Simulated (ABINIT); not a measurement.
# How the form of the self-energy moves the gap of MgS (F-43m), part 2 of 2

Aim: compare treatments of exchange, screening and correlation for the gap of MgS (F-43m).

ABINIT 10.8.3.22 (patched build); LDA and many-body steps on it, plane waves. Known limits of the many-body steps: not at the basis limit; coarse k mesh.

So far. Step 6 (G0W0, von der Linden-Horsch plasmon pole): Against G0W0 in ABINIT (4×4×4 mesh, 42 bands, screening to 122.5 eV, Godby-Needs plasmon pole), the gap moves by +0.081 eV. Step 7 (G0W0, Engel-Farid plasmon pole): Against G0W0 in ABINIT (4×4×4 mesh, 42 bands, screening to 122.5 eV, Godby-Needs plasmon pole), the gap moves by +0.049 eV.

## (8) One-shot SEX

This step: one-shot SEX on LDA, plane waves, norm-conserving pseudopotentials.

File run.abi:

```
acell 3*1.0 Angstrom
rprim 
  -0.000000000000 2.833120046800 2.833120046800
  2.833120046800 -0.000000000000 2.833120046800
  2.833120046800 2.833120046800 -0.000000000000
ntypat 2
znucl 12 16
natom 2
typat 1 2
xred 
  0.000000000000 0.000000000000 0.000000000000
  0.750000000000 0.750000000000 0.750000000000
pp_dirpath "pseudos"
pseudos "Mg.upf, S.upf"
ecut 38
ngkpt 4 4 4
nshiftk 1
shiftk 0 0 0
kptopt 1
chksymbreak 0
istwfk *1
occopt 1
irdwfk 1
optdriver 4
nband 42
gwcalctyp 6
ecutsigx 38
symsigma 1
nkptgw 1
kptgw 
  0.0000000000 0.0000000000 0.0000000000
bdgw 
  6 12
ecuteps 4.5
irdscr 1
indata_prefix "in"
outdata_prefix "out"
tmpdata_prefix "tmp"
```

Launch:

```
$ abinit run.abi > log
```

Numbers of over 12 decimals in the logs are rounded to 6 here.

Log:

```text
.Version 10.8.3.22 of ABINIT. v10.8.2 released Aug 2026.

 Symmetries : space group F-4 3 m (#216); Bravais cF (face-center cubic)
[... echo of the input left out ...]
== DATASET  1 ==================================================================
-   mpi_nproc: 1, omp_nthreads: -1 (-1 if OMP is not activated)

--- !DatasetInfo
iteration_state: {dtset: 1, }
dimensions: {natom: 2, nkpt: 8, mband: 42, nsppol: 1, nspinor: 1, nspden: 1, mpw: 3479, }
cutoff_energies: {ecut:  38.0, pawecutdg:  -1.0, }
[...]
10   9.041 -10.175  -4.841   1.995   1.000   0.000  -2.846   7.328  16.369
       11   9.041 -10.175  -4.841   1.995   1.000   0.000  -2.846   7.328  16.369
       12   9.041 -10.175  -4.841   1.995   1.000   0.000  -2.846   7.328  16.369

== END DATASET(S) ==============================================================
================================================================================

 -outvars: echo values of variables after computation  --------
           etotal      0.0000000000E+00
            nband          42
             nkpt           8
          spgroup         216
 [... the other variables as echoed above ...]

 Calculation completed.
```

Run time: 2.1 s. Hardware: 1 MPI rank of Arm Neoverse V2, shared host; peak memory 0.22 GiB.

This step gave:

```
quasiparticle gap on the points computed              : 3.663 eV
starting gap on the mesh                              : 3.165 eV
k of the valence top                                  : 0, 0, 0
k of the conduction bottom                            : 0, 0, 0
least direct quasiparticle gap on the computed points : 3.663 eV
```

Against G0W0 in ABINIT (4×4×4 mesh, 42 bands, screening to 122.5 eV, Godby-Needs plasmon pole), the gap moves by −1.269 eV.

## (9) One-shot COHSEX

This step: one-shot COHSEX on LDA, plane waves, norm-conserving pseudopotentials.

Changes to run.abi since step 8:

```diff
@@ -25,3 +25,3 @@
 nband 42
-gwcalctyp 6
+gwcalctyp 7
 ecutsigx 38
```

Launch:

```
$ abinit run.abi > log
```

Log:

```text
.Version 10.8.3.22 of ABINIT. v10.8.2 released Aug 2026.

 Symmetries : space group F-4 3 m (#216); Bravais cF (face-center cubic)
[... echo of the input left out ...]
== DATASET  1 ==================================================================
-   mpi_nproc: 1, omp_nthreads: -1 (-1 if OMP is not activated)

--- !DatasetInfo
iteration_state: {dtset: 1, }
dimensions: {natom: 2, nkpt: 8, mband: 42, nsppol: 1, nspinor: 1, nspden: 1, mpw: 3479, }
cutoff_energies: {ecut:  38.0, pawecutdg:  -1.0, }
[...]
10   9.041 -10.175  -4.841  -5.102   1.000   0.000  -9.944   0.231   9.272
       11   9.041 -10.175  -4.841  -5.102   1.000   0.000  -9.944   0.231   9.272
       12   9.041 -10.175  -4.841  -5.102   1.000   0.000  -9.944   0.231   9.272

== END DATASET(S) ==============================================================
================================================================================

 -outvars: echo values of variables after computation  --------
           etotal      0.0000000000E+00
            nband          42
             nkpt           8
          spgroup         216
 [... the other variables as echoed above ...]

 Calculation completed.
```

Elapsed: 2.1 s, on 1 MPI rank; peak memory 0.22 GiB.

Numbers from this step:

| Property | Result |
| --- | --- |
| quasiparticle gap on the points computed | 6.145 eV |
| starting gap on the mesh | 3.165 eV |
| k of the valence top | 0, 0, 0 |
| k of the conduction bottom | 0, 0, 0 |
| least direct quasiparticle gap on the computed points | 6.145 eV |

Against G0W0 in ABINIT (4×4×4 mesh, 42 bands, screening to 122.5 eV, Godby-Needs plasmon pole), the gap moves by +1.213 eV.

## (10) One-shot Hartree-Fock

This step: one-shot Hartree-Fock on LDA, plane waves, norm-conserving pseudopotentials.

Changes to run.abi since step 9:

```diff
@@ -24,4 +24,4 @@
 optdriver 4
-nband 42
-gwcalctyp 7
+nband 12
+gwcalctyp 5
 ecutsigx 38
@@ -33,4 +33,4 @@
   6 12
-ecuteps 4.5
-irdscr 1
+ixc_sigma 40
+fftgw 31
 indata_prefix "in"
```

Launch:

```
$ abinit run.abi > log
```

Log:

```text
.Version 10.8.3.22 of ABINIT. v10.8.2 released Aug 2026.

 Symmetries : space group F-4 3 m (#216); Bravais cF (face-center cubic)
[... echo of the input left out ...]
== DATASET  1 ==================================================================
-   mpi_nproc: 1, omp_nthreads: -1 (-1 if OMP is not activated)

--- !DatasetInfo
iteration_state: {dtset: 1, }
dimensions: {natom: 2, nkpt: 8, mband: 12, nsppol: 1, nspinor: 1, nspden: 1, mpw: 3479, }
cutoff_energies: {ecut:  38.0, pawecutdg:  -1.0, }
[...]
10   9.041 -10.175  -4.841   0.000   1.000   0.000  -4.841   5.333  14.375
       11   9.041 -10.175  -4.841   0.000   1.000   0.000  -4.841   5.333  14.375
       12   9.041 -10.175  -4.841   0.000   1.000   0.000  -4.841   5.333  14.375

== END DATASET(S) ==============================================================
================================================================================

 -outvars: echo values of variables after computation  --------
           etotal      0.0000000000E+00
            nband          12
             nkpt           8
          spgroup         216
 [... the other variables as echoed above ...]

 Calculation completed.
```

Elapsed: 1.9 s, on 1 MPI rank; peak memory 0.2 GiB.

Numbers from this step:

* quasiparticle gap on the points computed: 10.81 eV
* starting gap on the mesh: 3.165 eV
* k of the valence top: 0, 0, 0
* k of the conduction bottom: 0, 0, 0
* least direct quasiparticle gap on the computed points: 10.81 eV

Against G0W0 in ABINIT (4×4×4 mesh, 42 bands, screening to 122.5 eV, Godby-Needs plasmon pole), the gap moves by +5.874 eV.

## (11) Screening, 4×4×4 mesh, 42 bands, screening to 122.5 eV

This step: RPA screening on LDA, plane waves, norm-conserving pseudopotentials.

Changes to run.abi since step 10:

```diff
@@ -23,14 +23,14 @@
 irdwfk 1
-optdriver 4
-nband 12
-gwcalctyp 5
-ecutsigx 38
-symsigma 1
-nkptgw 1
-kptgw 
-  0.0000000000 0.0000000000 0.0000000000
-bdgw 
-  6 12
-ixc_sigma 40
-fftgw 31
+optdriver 3
+nband 42
+ecuteps 4.5
+inclvkb 2
+awtr 1
+symchi 1
+gwcalctyp 2
+nfreqre 16
+freqremax 40 eV
+nfreqim 8
+spmeth 1
+nomegasf 120
 indata_prefix "in"
```

Launch:

```
$ abinit run.abi > log
```

Log:

```text
.Version 10.8.3.22 of ABINIT. v10.8.2 released Aug 2026.

 Symmetries : space group F-4 3 m (#216); Bravais cF (face-center cubic)
[... echo of the input left out ...]
== DATASET  1 ==================================================================
-   mpi_nproc: 1, omp_nthreads: -1 (-1 if OMP is not activated)

--- !DatasetInfo
iteration_state: {dtset: 1, }
dimensions: {natom: 2, nkpt: 8, mband: 42, nsppol: 1, nspinor: 1, nspden: 1, mpw: 3479, }
cutoff_energies: {ecut:  38.0, pawecutdg:  -1.0, }
electrons: {nelect:   1.60000000E+01, charge:   0.00000000E+00, occopt:   1.00000000E+00, tsmear:   1.00000000E-02, }

 SCREENING: Calculation of the susceptibility and dielectric matrices

 Based on a program developped by R.W. Godby, V. Olevano, G. Onida, and L. Reining.
 Incorporated in ABINIT by V. Olevano, G.-M. Rignanese, and M. Torrent.
.Using double precision arithmetic ; gwpc =  8

[... cell and pseudopotentials left out ...]
--------------------------------------------------------------------------------

 ==== K-mesh for the wavefunctions ====
 Number of points in the irreducible wedge :     8
[... list of points left out ...]
 Together with 24 symmetry operations and time-reversal symmetry
 yields    64 points in the full Brillouin Zone.

 ==== Q-mesh for the screening function ====
 Number of points in the irreducible wedge :     8
[... list of points left out ...]
 Together with 24 symmetry operations and time-reversal symmetry
 yields    64 points in the full Brillouin Zone.

 setmesh: FFT mesh size selected  =    27x   27x   27
          total number of points  =        19683

 vcoul_init : cutoff-mode = AUXILIARY_FUNCTION
 q-points for optical limit:   1
     1)      0.000010    0.000020    0.000030

- screening: taking advantage of time-reversal symmetry
- Maximum band index for partially occupied states nbvw = 8
- Remaining bands to be divided among processors   nbcw = 34
- Number of bands treated by each node ~34

 Number of electrons calculated from density =   16.0000; Expected =   16.0000
 average of density, n =  0.052131
 r_s =    1.6606
 omega_plasma =   22.0244 [eV]

 calculating chi0 at frequencies [eV] :
  1    0.000000E+00    0.000000E+00
  2    2.666667E+00    0.000000E+00
  3    5.333333E+00    0.000000E+00
[...]
23    0.000000E+00    5.609241E+01
 24    0.000000E+00    7.897872E+01

--------------------------------------------------------------------------------
  q-point number  1        q = ( 0.000000, 0.000000, 0.000000) [r.l.u.]
--------------------------------------------------------------------------------
[... chi0 elements left out ...]
  [... further frequencies ...]

 No. of calculated frequencies >  15, stop printing
 For q-point:  0.000010 0.000020 0.000030
  dielectric constant =   4.3990
  dielectric constant without local fields =   5.1855

  Average fulfillment of the sum rule on Im[epsilon] for q-point    1 :     40.27  [%]
[... wings left out ...]
  q-point number  2        q = ( 0.250000, 0.000000, 0.000000) [r.l.u.]
--------------------------------------------------------------------------------
[... chi0 elements left out ...]
  [... further frequencies ...]

 No. of calculated frequencies >  15, stop printing
  Average fulfillment of the sum rule on Im[epsilon] for q-point    2 :     51.38  [%]

 [... 6 further q-points ...]
```

Wall time 20 s (1 MPI rank); peak memory 0.23 GiB.

This step gave:

| Property | Result |
| --- | --- |
| ε∞ with local fields, on this mesh, along the program's q direction | 4.399 |
| the same without local fields | 5.186 |
| plasma frequency | 22.02 eV |
| plane waves in the screening matrix | 137 |

## (12) G0W0, contour deformation

This step: G0W0 on LDA, plane waves, norm-conserving pseudopotentials.

Changes to run.abi since step 11:

```diff
@@ -23,14 +23,14 @@
 irdwfk 1
-optdriver 3
+optdriver 4
 nband 42
+gwcalctyp 2
+ecutsigx 38
+symsigma 1
+nkptgw 1
+kptgw 
+  0.0000000000 0.0000000000 0.0000000000
+bdgw 
+  6 12
 ecuteps 4.5
-inclvkb 2
-awtr 1
-symchi 1
-gwcalctyp 2
-nfreqre 16
-freqremax 40 eV
-nfreqim 8
-spmeth 1
-nomegasf 120
+irdscr 1
 indata_prefix "in"
```

Launch:

```
$ abinit run.abi > log
```

Log:

```text
.Version 10.8.3.22 of ABINIT. v10.8.2 released Aug 2026.

 Symmetries : space group F-4 3 m (#216); Bravais cF (face-center cubic)
[... echo of the input left out ...]
== DATASET  1 ==================================================================
-   mpi_nproc: 1, omp_nthreads: -1 (-1 if OMP is not activated)

--- !DatasetInfo
iteration_state: {dtset: 1, }
dimensions: {natom: 2, nkpt: 8, mband: 42, nsppol: 1, nspinor: 1, nspden: 1, mpw: 3479, }
cutoff_energies: {ecut:  38.0, pawecutdg:  -1.0, }
[...]
7   1.305 -12.870 -16.221   2.204   0.761  -0.314 -13.743  -0.873   0.432
[...]
12   9.041 -10.175  -4.841  -3.611   0.788  -0.270  -8.818   1.357  10.398
       12   0.000   0.000   0.000  -0.001   0.000   0.000  -0.001  -0.001  -0.001

== END DATASET(S) ==============================================================
================================================================================

 -outvars: echo values of variables after computation  --------
           etotal      0.0000000000E+00
            nband          42
             nkpt           8
          spgroup         216
 [... the other variables as echoed above ...]

 Calculation completed.
```

Run time: 3.4 s. Hardware: 1 MPI rank; peak memory 0.27 GiB.

Numbers from this step:

| Property | Result |
| --- | --- |
| G0W0 gap on the points computed | 4.912 eV |
| starting gap on the mesh | 3.165 eV |
| k of the valence top | 0, 0, 0 |
| k of the conduction bottom | 0, 0, 0 |
| least direct G0W0 gap on the computed points | 4.912 eV |

Against G0W0 in ABINIT (4×4×4 mesh, 42 bands, screening to 122.5 eV, Godby-Needs plasmon pole), the gap moves by −0.020 eV.

## (13) Screening, 4×4×4 mesh, 42 bands, screening to 122.5 eV

This step: RPA screening on LDA, plane waves, norm-conserving pseudopotentials.

Changes to run.abi since step 12:

```diff
@@ -23,14 +23,11 @@
 irdwfk 1
-optdriver 4
+optdriver 3
 nband 42
-gwcalctyp 2
-ecutsigx 38
-symsigma 1
-nkptgw 1
-kptgw 
-  0.0000000000 0.0000000000 0.0000000000
-bdgw 
-  6 12
 ecuteps 4.5
-irdscr 1
+inclvkb 2
+awtr 1
+symchi 1
+gwcalctyp 1
+nfreqre 0
+nfreqim 16
 indata_prefix "in"
```

Launch:

```
$ abinit run.abi > log
```

Log:

```text
.Version 10.8.3.22 of ABINIT. v10.8.2 released Aug 2026.

 Symmetries : space group F-4 3 m (#216); Bravais cF (face-center cubic)
[... echo of the input left out ...]
== DATASET  1 ==================================================================
-   mpi_nproc: 1, omp_nthreads: -1 (-1 if OMP is not activated)

--- !DatasetInfo
iteration_state: {dtset: 1, }
dimensions: {natom: 2, nkpt: 8, mband: 42, nsppol: 1, nspinor: 1, nspden: 1, mpw: 3479, }
cutoff_energies: {ecut:  38.0, pawecutdg:  -1.0, }
[...]
No. of calculated frequencies >  15, stop printing
 For q-point:  0.000010 0.000020 0.000030
  dielectric constant =   4.3681
  dielectric constant without local fields =   5.1463

  Average fulfillment of the sum rule on Im[epsilon] for q-point    1 :     40.27  [%]
[... wings left out ...]
  q-point number  2        q = ( 0.250000, 0.000000, 0.000000) [r.l.u.]
--------------------------------------------------------------------------------
[... chi0 elements left out ...]
  [... further frequencies ...]

 No. of calculated frequencies >  15, stop printing
  Average fulfillment of the sum rule on Im[epsilon] for q-point    2 :     51.38  [%]

 [... 6 further q-points ...]
```

It took 28 s on 1 MPI rank; peak memory 0.19 GiB.

This step gave:

| Property | Result |
| --- | --- |
| ε∞ with local fields, on this mesh, along the program's q direction | 4.368 |
| the same without local fields | 5.146 |
| plasma frequency | 22.02 eV |
| plane waves in the screening matrix | 137 |

## (14) G0W0, analytic continuation

This step: G0W0 on LDA, plane waves, norm-conserving pseudopotentials.

Changes to run.abi since step 13:

```diff
@@ -23,11 +23,16 @@
 irdwfk 1
-optdriver 3
+optdriver 4
 nband 42
+gwcalctyp 1
+ecutsigx 38
+symsigma 1
+nkptgw 1
+kptgw 
+  0.0000000000 0.0000000000 0.0000000000
+bdgw 
+  6 12
 ecuteps 4.5
-inclvkb 2
-awtr 1
-symchi 1
-gwcalctyp 1
-nfreqre 0
-nfreqim 16
+irdscr 1
+nomegasi 12
+omegasimax 25 eV
 indata_prefix "in"
```

Launch:

```
$ abinit run.abi > log
```

Log:

```text
.Version 10.8.3.22 of ABINIT. v10.8.2 released Aug 2026.

 Symmetries : space group F-4 3 m (#216); Bravais cF (face-center cubic)
[... echo of the input left out ...]
== DATASET  1 ==================================================================
-   mpi_nproc: 1, omp_nthreads: -1 (-1 if OMP is not activated)

--- !DatasetInfo
iteration_state: {dtset: 1, }
dimensions: {natom: 2, nkpt: 8, mband: 42, nsppol: 1, nspinor: 1, nspden: 1, mpw: 3479, }
cutoff_energies: {ecut:  38.0, pawecutdg:  -1.0, }
[...]
7  -1.583 -12.870 -16.221   2.184   0.768  -0.301 -13.754  -0.884  -2.467
[...]
12   6.154 -10.175  -4.841  -3.481   0.836  -0.186  -8.671   1.504   7.658
       12   0.000   0.000   0.000  -0.222  -0.074  -0.105  -0.352  -0.352  -0.352

== END DATASET(S) ==============================================================
================================================================================

 -outvars: echo values of variables after computation  --------
           etotal      0.0000000000E+00
            nband          42
             nkpt           8
          spgroup         216
 [... the other variables as echoed above ...]

 Calculation completed.
```

It took 3.8 s on 1 MPI rank; peak memory 0.25 GiB.

Numbers from this step:

| Item | Value |
| --- | --- |
| G0W0 gap on the points computed | 4.905 eV |
| starting gap on the mesh | 3.165 eV |
| k of the valence top | 0, 0, 0 |
| k of the conduction bottom | 0, 0, 0 |
| least direct G0W0 gap on the computed points | 4.905 eV |

Against G0W0 in ABINIT (4×4×4 mesh, 42 bands, screening to 122.5 eV, Godby-Needs plasmon pole), the gap moves by −0.027 eV.

## (15) The runs together

Times are wall times on 1 MPI rank of Arm Neoverse V2, shared host, good to a factor of about two. A run's time includes the screening step that it read.

```csv
run,mesh,bands,screening cutoff (eV),DFT gap (eV),gap on the mesh (eV),direct (eV),ε∞ used,time
"G0W0, Godby-Needs plasmon pole",4×4×4,42,122.5,3.165,4.932,4.932,4.37,17 s
"G0W0, Hybertsen-Louie plasmon pole",4×4×4,42,122.5,3.165,5.100,5.100,4.37,17 s
"G0W0, von der Linden-Horsch plasmon pole",4×4×4,42,122.5,3.165,5.013,5.013,4.37,16 s
"G0W0, Engel-Farid plasmon pole",4×4×4,42,122.5,3.165,4.981,4.981,4.37,16 s
one-shot SEX,4×4×4,42,122.5,3.165,3.663,3.663,4.37,15 s
one-shot COHSEX,4×4×4,42,122.5,3.165,6.145,6.145,4.37,15 s
one-shot Hartree-Fock,4×4×4,-,-,3.165,10.806,10.806,-,1.9 s
"G0W0, contour deformation",4×4×4,42,122.5,3.165,4.912,4.912,4.40,24 s
"G0W0, analytic continuation",4×4×4,42,122.5,3.165,4.905,4.905,4.37,32 s
```

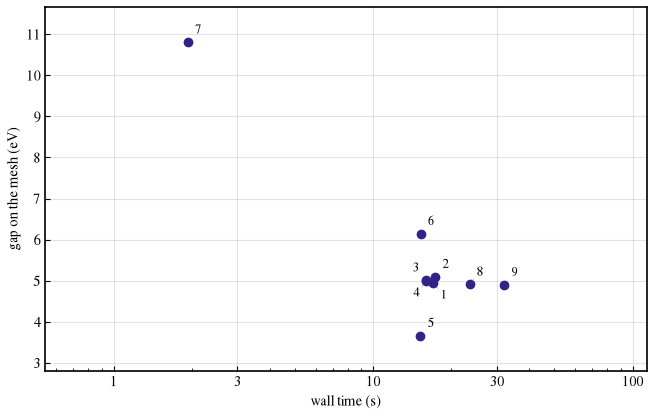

Result against wall time. Points are numbered: 1 G0W0, Godby-Needs plasmon ; 2 G0W0, Hybertsen-Louie plas; 3 G0W0, von der Linden-Horsc; 4 G0W0, Engel-Farid plasmon ; 5 one-shot SEX; 6 one-shot COHSEX; 7 one-shot Hartree-Fock; 8 G0W0, contour deformation; 9 G0W0, analytic continuatio.

## (16) Outcome

| Property | Result |
| --- | --- |
| G0W0, Godby-Needs plasmon pole | 4.932 eV |
| G0W0, Hybertsen-Louie plasmon pole | 5.100 eV |
| G0W0, von der Linden-Horsch plasmon pole | 5.013 eV |
| G0W0, Engel-Farid plasmon pole | 4.981 eV |
| one-shot SEX | 3.663 eV |
| one-shot COHSEX | 6.145 eV |
| one-shot Hartree-Fock | 10.806 eV |
| G0W0, contour deformation | 4.912 eV |
| G0W0, analytic continuation | 4.905 eV |
| known limits | not at the basis limit; coarse k mesh |

G0W0, Hybertsen-Louie plasmon pole: +0.168 eV against G0W0, Godby-Needs plasmon pole. G0W0, von der Linden-Horsch plasmon pole: +0.081 eV against G0W0, Godby-Needs plasmon pole. G0W0, Engel-Farid plasmon pole: +0.049 eV against G0W0, Godby-Needs plasmon pole. One-shot SEX: −1.269 eV against G0W0, Godby-Needs plasmon pole. One-shot COHSEX: +1.213 eV against G0W0, Godby-Needs plasmon pole. One-shot Hartree-Fock: +5.874 eV against G0W0, Godby-Needs plasmon pole. G0W0, contour deformation: −0.020 eV against G0W0, Godby-Needs plasmon pole. G0W0, analytic continuation: −0.027 eV against G0W0, Godby-Needs plasmon pole. Bare exchange alone opens the gap to 10.81 eV; against G0W0, correlation takes back 5.87 eV. Static COHSEX lies above G0W0: it lacks the factor Z and overstates the Coulomb hole of the filled states. Bands and cutoff are finite, so the gap is not at the basis limit. The miss can reach some tenths of an eV and take either sign; the mesh is an error of its own. In the G0W0 runs levels were corrected at 1 k point alone, so a gap called «on the mesh» is the least over those, and an edge elsewhere would be missed. The 4×4×4 mesh is coarse for this cell, which bears on the long-range parts of exchange and screening.

[Paths, hosts, dates, memory and timing lines, banners, echoed tables and standing remarks are left out of the program output.]

[Logs are printed without paths, hosts, clocks, repeated set-up lines and the standing remarks that a program may print on its own settings, such as how far it seeks lower states.]

[Runs of the session that timed out or met a known fault of the program may be left out.]

[Hosts, paths, dates, database ids (printed as entryN), source tags and the programs' standing remarks are cut or masked in the printed files.]

[G0W0 gaps are taken among the corrected bands and points alone; a level outside them can change the order at an edge.]

[Where the unnamed code stands beside ABINIT at settings called matched, ABINIT's density can come from a denser mesh and the files from another edition; pairs whose starting gaps differed by over 0.03 eV were left out, so agreement reads better than it is.]
